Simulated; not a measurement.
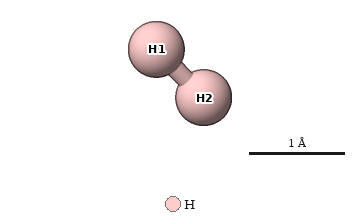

The input geometry (ball-and-stick view, seen at an oblique angle; atoms are numbered from 1 in the order of the input).

# Geometry relaxation, with input and output: H2

System: H2.
Method: RKS PBE0-D4/def2-TZVP.

Figures and captions count atoms from 1; the log counts them from 0 in places.

## The input
```yaml
crystal:
  periodic: [false, false, false]
  atoms:
    - {symbol: H, position_ang: [-2.001536, 0.451512, -1.035509]}
    - {symbol: H, position_ang: [-2.225167, -0.099811, -0.580286]}
basis:
  gaussian: {orbitals: def2-TZVP}
hamiltonian: {xc: pbe0, dispersion: d4}
relax: {f_tol: 0.005, max_steps: 200}
```

Machine: 4 threads of Arm Neoverse V1, 23 GiB of memory available, shared host.

Command:
```bash
dft run in.yaml --threads 4 --pin off --events-out ev --progress --plain --max-ram 9574MiB
```

## What the program printed
```
Functional definition: PBE0
  name "PBE0"
  cite "Adamo & Barone, J. Chem. Phys. 110, 6158 (1999) doi:10.1063/1.478522"
  cite "Perdew, Burke & Ernzerhof, Phys. Rev. Lett. 77, 3865 (1996) doi:10.1103/PhysRevLett.77.3865"
  parent pbe
  parameter a = 0.25
  parameter kappa = 0.804
  parameter beta = 0.06672455060314922
  exchange = (1 - a)*pbe_x(kappa = kappa, mu = beta*pi^2/3) + a*exact_x
  correlation = pbe_c(beta = beta)
88 factors; their error is unknown
mean field evaluation 1: about -31.7050 eV, gradient 5.0e0 eV
mean field evaluation 2: about -31.7887 eV, gradient 7.3e-1 eV
mean field evaluation 4: about -31.7885 eV, gradient 5.9e-2 eV
mean field evaluation 8: about -31.7885 eV, gradient 1.7e-5 eV
mean field -31.78848878 eV, -1.1682054158 hartree, gradient 1.7e-5 eV, S^2 0.000000; 0 other end points of the search recorded, 0 dependent functions left out
the calculation of the forces begins
reference -31.78850467 eV, -1.1682059995 hartree; 1, 1 occupied and 11, 11 virtual orbitals, 88 factors
relax step   1: F+E_penalty+E_count = -31.79009638 eV  Δ(F+E_penalty+E_count) = +0.000e0 eV  max|allowed force component| = 7.933e-2 eV/Å  Δτ_max = 0.0000 Å  (15 SCF iters, accepted)
these checks for a lower state are left out or cut short: starts, cluster_reference, orbital_swaps, neighbouring_geometries, increment
88 factors; their error is unknown
mean field evaluation 16: about -31.7887 eV, gradient 8.2e-6 eV
mean field -31.78865267 eV, -1.1682114386 hartree, gradient 8.2e-6 eV, S^2 0.000000; 0 other end points of the search recorded, 0 dependent functions left out
the calculation of the forces begins
reference -31.78866854 eV, -1.1682120215 hartree; 1, 1 occupied and 11, 11 virtual orbitals, 88 factors
relax step   2: F+E_penalty+E_count = -31.79025923 eV  Δ(F+E_penalty+E_count) = -1.629e-4 eV  max|allowed force component| = 1.617e-3 eV/Å  Δτ_max = 0.0015 Å  (18 SCF iters, accepted)
88 factors; their error is unknown
mean field -31.78865267 eV, -1.1682114386 hartree, gradient 8.1e-6 eV, S^2 0.000000; 1 other end points of the search recorded, 0 dependent functions left out
the calculation of the forces begins
reference -31.78866854 eV, -1.1682120215 hartree; 1, 1 occupied and 11, 11 virtual orbitals, 88 factors
Total energy: -31.79027509 eV, -1.1682710615 hartree
Atom 0 at    -2.001977     0.450426    -1.034612 Å, force    -0.000656    -0.001617     0.001336 eV/Å
Atom 1 at    -2.224726    -0.098725    -0.581183 Å, force     0.000656     0.001617    -0.001336 eV/Å
Dipole moment:    -0.000000    -0.000000     0.000000 e Å
```

## Trajectory as extended XYZ (Å, eV, eV/Å), 2 frames, from step=1 to step=2
```
2
Properties=species:S:1:pos:R:3:forces:R:3 step=1 energy=-31.79010
H    -2.0015    0.4515   -1.0355   -0.0322  -0.0793   0.0655
H    -2.2252   -0.0998   -0.5803    0.0322   0.0793  -0.0655
2
Properties=species:S:1:pos:R:3:forces:R:3 step=2 energy=-31.79026
H    -2.0020    0.4504   -1.0346   -0.0007  -0.0016   0.0013
H    -2.2247   -0.0987   -0.5812    0.0007   0.0016  -0.0013
```

## Results in brief

| quantity | value |
| --- | --- |
| outcome | converged |
| total energy | −31.7903 eV |
| mean-field energy | −31.7887 eV |
| dispersion energy | −0.0016 eV |
| SCF solution under orbital rotations | stable |
| largest force (length of the vector) at the end | 0.002 eV/Å |
| dipole moment | 0.00 D |
| peak memory | 0.42 GiB |

Run time: the PBE0-D4/def2-TZVP relaxation behind this (2 atoms in its input) took 0.15 s of wall time on 4 threads of Arm Neoverse V1. The machine was shared, and the program was a development build.
